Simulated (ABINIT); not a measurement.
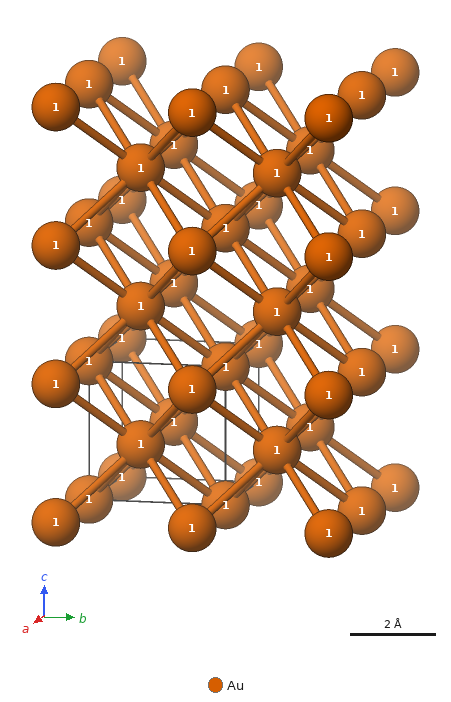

**Figure 1.** The input geometry (ball-and-stick view of the cell 2 times as large as that of the calculation, set on its symmetry axes, repeated 2 × 2 × 3, seen slightly off an axis; atoms are numbered from 1 in the order of the input). An atom can appear more than once, as a periodic image. Near neighbours in the periodic cell (some may lie outside the picture): Au has 8 Au at 2.87 Å.

Positron calculation of Au (part 1 of 2)

- system: Au (Im-3m, 1 atom in the cell)
- method: Kohn-Sham DFT of a periodic cell, LDA, JTH PAW LDA v2.0, no spin polarisation (ABINIT 10.8.3)

The structure derives from a Materials Project entry.

## Input file
```
# Datasets
ndtset 2

# Pseudopotentials
pp_dirpath "./"
pseudos "Au.LDA_PW-JTH.xml"

# Structure
acell 3*1.0
rprim
    -3.1317845248     3.1317845248     3.1317845248
     3.1317845248    -3.1317845248     3.1317845248
     3.1317845248     3.1317845248    -3.1317845248
ntypat 1
znucl 79
natom 1
typat 1
xred
            0.0            0.0            0.0

# Plane-wave basis
ecut 408.170794 eV
pawecutdg 30.0

# Exchange and correlation
ixc 7

# SCF cycle
nstep 80

# Output
iomode 3
prteig 0
prtebands 0
prtwf 0

# Dataset 1: electrons
kptopt1 1
ngkpt1 8 8 8
nshiftk1 1
shiftk1 0.0 0.0 0.0
nband1 10
occopt1 4
tsmear1 0.00499791
tolvrs1 1.0e-10
prtden1 1

# Dataset 2: positron in the electrons' density
positron2 1
ixcpositron2 11
getden2 1
kptopt2 0
nkpt2 1
kpt2 0.0 0.0 0.0
nband2 1
occopt2 2
occ2 1.0
posocc2 1.0
toldfe2 1.0e-7
nline2 10
nnsclo2 2
optforces2 0
optstress2 0
prtden2 0
```

Run on 1 thread of Arm Neoverse V2, 24 GiB of memory available, shared host.

Command:
```bash
abinit run.abi > log 2>&1
```

## What the program printed
```
.Version 10.8.3 of ABINIT
 DATASET    1 : space group Im -3 m (#229); Bravais cI (body-center cubic)
================================================================================
 Values of the parameters that define the memory need for DATASET  1.
     intxc =       0    ionmov =       0      iscf =      17    lmnmax =      18
     lnmax =       6     mgfft =      20  mpssoang =       3    mqgrid =    3001
     natom =       1  nloc_mem =       2    nspden =       1   nspinor =       1
    nsppol =       1      nsym =      48    n1xccc =       1    ntypat =       1
    occopt =       4   xclevel =       1
       mpw =         352          nfft =        8000          nkpt =          29
 PAW method is used; the additional fine FFT grid is defined by:
   mgfftf=        30    nfftf =     27000
================================================================================
================================================================================

 DATASET    2 : space group Im -3 m (#229); Bravais cI (body-center cubic)
================================================================================
 Values of the parameters that define the memory need for DATASET  2.
     intxc =       0    ionmov =       0      iscf =      17    lmnmax =      18
     lnmax =       6     mgfft =      20  mpssoang =       3    mqgrid =    3001
     natom =       1  nloc_mem =       2    nspden =       1   nspinor =       1
    nsppol =       1      nsym =      48    n1xccc =       1    ntypat =       1
    occopt =       2   xclevel =       1
       mpw =         161          nfft =        8000          nkpt =           1
 PAW method is used; the additional fine FFT grid is defined by:
   mgfftf=        30    nfftf =     27000
================================================================================
================================================================================

--------------------------------------------------------------------------------
------------- Echo of variables that govern the present computation ------------
--------------------------------------------------------------------------------
 -outvars: echo values of preprocessed input variables --------
            acell      1.0000000000E+00  1.0000000000E+00  1.0000000000E+00 Bohr
              amu      1.96966540E+02
             ecut      1.50000000E+01 Hartree
           getden1          0
           getden2          1
              ixc           7
      ixcpositron1          1
      ixcpositron2         11
           jdtset        1    2
           kptopt1          1
           kptopt2          0
         kptrlatt        8    0    0      0    8    0      0    0    8
          kptrlen1     4.33952793E+01
          kptrlen2     3.00000000E+01
            natom           1
            nband1         10
            nband2          1
           ndtset           2
            ngfft          20      20      20
          ngfftdg          30      30      30
             nkpt1         29
             nkpt2          1
            nline1          4
            nline2         10
           nnsclo1          0
           nnsclo2          2
            nstep          80
             nsym          48
           ntypat           1
           occopt1          4
           occopt2          2
        optforces1          2
        optforces2          0
        optstress1          1
        optstress2          0
        pawecutdg      3.00000000E+01 Hartree
         positron1          0
         positron2          1
           prtden1          1
           prtden2          0
        prtebands           0
           prteig           0
            prtwf           0
            rprim     -3.1317845248E+00  3.1317845248E+00  3.1317845248E+00
                       3.1317845248E+00 -3.1317845248E+00  3.1317845248E+00
                       3.1317845248E+00  3.1317845248E+00 -3.1317845248E+00
           shiftk1     0.00000000E+00  0.00000000E+00  0.00000000E+00
           shiftk2     5.00000000E-01  5.00000000E-01  5.00000000E-01
          spgroup         229
           toldfe1     0.00000000E+00 Hartree
           toldfe2     1.00000000E-07 Hartree
           tolvrs1     1.00000000E-10
           tolvrs2     0.00000000E+00
           tsmear1     4.99791000E-03 Hartree
           tsmear2     1.00000000E-02 Hartree
            typat      1
           useylm           1
            znucl       79.00000

================================================================================

 chkinp: Checking input parameters for consistency, jdtset=   1.

 chkinp: Checking input parameters for consistency, jdtset=   2.

================================================================================
== DATASET  1 ==================================================================

--- !DatasetInfo
iteration_state: {dtset: 1, }
dimensions: {natom: 1, nkpt: 29, mband: 10, nsppol: 1, nspinor: 1, nspden: 1, mpw: 352, }
cutoff_energies: {ecut:  15.0, pawecutdg:  30.0, }
electrons: {nelect:   1.10000000E+01, charge:   0.00000000E+00, occopt:   4.00000000E+00, tsmear:   4.99791000E-03, }
meta: {optdriver: 0, ionmov: 0, optcell: 0, iscf: 17, paral_kgb: 0, }
...

 Exchange-correlation functional for the present dataset will be:
  LDA: Perdew-Wang 92 LSD fit to Ceperley-Alder data - ixc=7
  J.P.Perdew and Y.Wang, PRB 45, 13244 (1992)

 Real(R)+Recip(G) space primitive vectors, cartesian coordinates (Bohr,Bohr^-1):
 R(1)= -3.1317845  3.1317845  3.1317845  G(1)=  0.0000000  0.1596534  0.1596534
 R(2)=  3.1317845 -3.1317845  3.1317845  G(2)=  0.1596534  0.0000000  0.1596534
 R(3)=  3.1317845  3.1317845 -3.1317845  G(3)=  0.1596534  0.1596534  0.0000000
 Unit cell volume ucvol=  1.2286710E+02 bohr^3
 Angles (23,13,12)=  1.09471221E+02  1.09471221E+02  1.09471221E+02 degrees

 Coarse grid specifications (used for wave-functions):

 getcut: wavevector=  0.0000  0.0000  0.0000  ngfft=  20  20  20
         ecut(hartree)=     15.000   => boxcut(ratio)=   2.12007

 Fine grid specifications (used for densities):

 getcut: wavevector=  0.0000  0.0000  0.0000  ngfft=  30  30  30
         ecut(hartree)=     30.000   => boxcut(ratio)=   2.24307

 getcut : COMMENT -
  Note that boxcut > 2.2 ; recall that boxcut=Gcut(box)/Gcut(sphere) = 2
  is sufficient for exact treatment of convolution.
  Such a large boxcut is a waste : you could raise ecut
  e.g. ecut=   37.735253 Hartrees makes boxcut=2

--- Pseudopotential description ------------------------------------------------
- pspini: atom type   1  psp file is ./Au.LDA_PW-JTH.xml
 Pseudopotential format is: paw10
 basis_size (lnmax)=  6 (lmn_size= 18), orbitals=   0   0   1   1   2   2
 Spheres core radius: rc_sph= 2.50869560
 Shapefunction is SIN type: shapef(r)=[sin(pi*r/rshp)/(pi*r/rshp)]**2
 Radius for shape functions =  2.26305713
 Compensation charge density is not taken into account in XC energy/potential

   3.74278742E+02                                ecore*ucvol(ha*bohr**3)
--------------------------------------------------------------------------------

================================================================================

--- !BeginCycle
iteration_state: {dtset: 1, }
solver: {iscf: 17, nstep: 80, nline: 4, wfoptalg: 10, }
tolerances: {tolvrs: 1.00E-10, }
...

     iter   Etot(hartree)      deltaE(h)  residm     nres2
 ETOT  1  -34.204918433863    -3.420E+01 3.759E-01 9.002E+00
 ETOT  2  -34.376945807374    -1.720E-01 3.506E-02 9.871E+00
 ETOT  3  -34.324357888129     5.259E-02 1.272E-02 2.040E+00
 ETOT  4  -34.319177043387     5.181E-03 4.952E-03 2.803E-01
 ETOT  5  -34.320516323066    -1.339E-03 1.887E-03 1.257E-01
 ETOT  6  -34.320845289193    -3.290E-04 1.843E-03 3.267E-02
 ETOT  7  -34.321504554686    -6.593E-04 8.741E-04 3.667E-01
 ETOT  8  -34.320787481346     7.171E-04 5.756E-04 2.670E-03
 ETOT  9  -34.320828875444    -4.139E-05 8.326E-04 1.638E-03
 ETOT 10  -34.320827327966     1.547E-06 7.319E-04 1.381E-03
 ETOT 11  -34.320824304482     3.023E-06 6.315E-04 2.930E-04
 ETOT 12  -34.320824624659    -3.202E-07 5.776E-04 1.893E-05
 ETOT 13  -34.320824725110    -1.005E-07 3.458E-04 3.205E-06
 ETOT 14  -34.320824725766    -6.561E-10 3.488E-04 2.615E-06
 ETOT 15  -34.320824727719    -1.953E-09 1.881E-04 3.026E-06
 ETOT 16  -34.320824725470     2.249E-09 1.982E-04 1.983E-06
 ETOT 17  -34.320824721207     4.263E-09 9.724E-05 1.109E-07
 ETOT 18  -34.320824721439    -2.317E-10 1.053E-04 3.593E-09
 ETOT 19  -34.320824721507    -6.756E-11 6.406E-05 9.582E-11

 At SCF step   19       nres2   =  9.58E-11 < tolvrs=  1.00E-10 =>converged.

 Cartesian components of stress tensor (hartree/bohr^3)
  sigma(1 1)=  4.52509212E-04  sigma(3 2)=  0.00000000E+00
  sigma(2 2)=  4.52509212E-04  sigma(3 1)=  0.00000000E+00
  sigma(3 3)=  4.52509212E-04  sigma(2 1)=  0.00000000E+00

--- !ResultsGS
iteration_state: {dtset: 1, }
comment   : Summary of ground state results
lattice_vectors:
- [ -3.1317845,   3.1317845,   3.1317845, ]
- [  3.1317845,  -3.1317845,   3.1317845, ]
- [  3.1317845,   3.1317845,  -3.1317845, ]
lattice_lengths: [   5.42441,    5.42441,    5.42441, ]
lattice_angles: [109.471, 109.471, 109.471, ] # degrees, (23, 13, 12)
lattice_volume:   1.2286710E+02
convergence: {deltae: -6.756E-11, res2:  9.582E-11, residm:  6.406E-05, diffor: null, }
etotal    :  -3.43208247E+01
entropy   :   0.00000000E+00
fermie    :   2.52449015E-01
cartesian_stress_tensor: # hartree/bohr^3
- [  4.52509212E-04,   0.00000000E+00,   0.00000000E+00, ]
- [  0.00000000E+00,   4.52509212E-04,   0.00000000E+00, ]
- [  0.00000000E+00,   0.00000000E+00,   4.52509212E-04, ]
pressure_GPa:  -1.3313E+01
xred      :
- [  0.0000E+00,   0.0000E+00,   0.0000E+00, Au]
cartesian_forces: # hartree/bohr
- [ -0.00000000E+00,  -0.00000000E+00,  -0.00000000E+00, ]
force_length_stats: {min:   0.00000000E+00, max:   0.00000000E+00, mean:   0.00000000E+00, }
...

 Integrated electronic density in atomic spheres:
 ------------------------------------------------
 Atom  Sphere_radius  Integrated_density
    1        2.50870          9.39164307
```

Timing: the ABINIT run behind this took 4.8 s of wall time on one thread of Arm Neoverse V2. The machine was shared with other jobs.
